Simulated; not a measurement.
# GaP: band gap under strain

GaP (space group F4̄3m, No. 216), with a = 5.451 Å. The crystal was stretched or squeezed along [110] and left free in the directions perpendicular to that; bands by the unnamed code with r²SCAN and spin–orbit coupling. The gap is that between the band edges, searched over the whole zone.

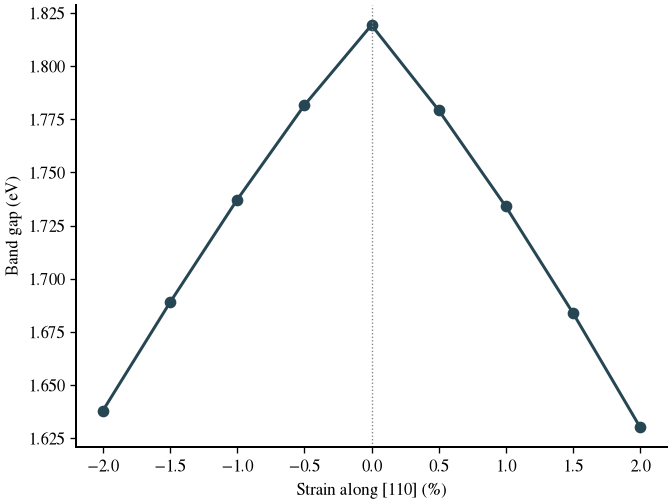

Strain of either sign narrows the gap from its 1.82 eV at rest: compression by 75 meV per percent, stretching by 80 meV per percent, taken from the steps next to rest. Band edges that are degenerate in the cubic crystal split under strain of either sign, which is why the gap has a peak at rest. Gaps from r²SCAN tend to fall short of measured ones.

Values given without a source come from calculations.

Measured cost of this study's runs, whether or not they are used above (unnamed code, r2SCAN, spin-orbit, GaP, 2 atoms, cutoff 500 eV), all on 4 threads of Intel Xeon at 2.50GHz (Skylake/Cascade Lake), shared host:

| run | k-mesh | dense mesh | runs | wall time |
| --- | --- | --- | --- | --- |
| SCF | 6×6×6 | – | 1 | 14 s |
| cell relaxation | 8×8×8 | – | 2 | 38 to 70 s each |
| SCF | 8×8×8 | – | 1 | 22 s |
| SCF, dense-mesh levels and bands, from a saved state | 8×8×8 | 14×14×14 | 1 | 46 s |
| SCF and states at listed k-points, from a saved state | 8×8×8 | – | 23 | 19 to 88 s each |
| relaxation of atoms | 8×8×8 | – | 9 | 1.9 to 2.5 min each |
| SCF, dense-mesh levels and bands, from a saved state | 8×8×8 | 8×8×8 | 8 | 53 to 68 s each |

Each time is that of one step. Some steps read the files of earlier runs, which need not all be listed here.
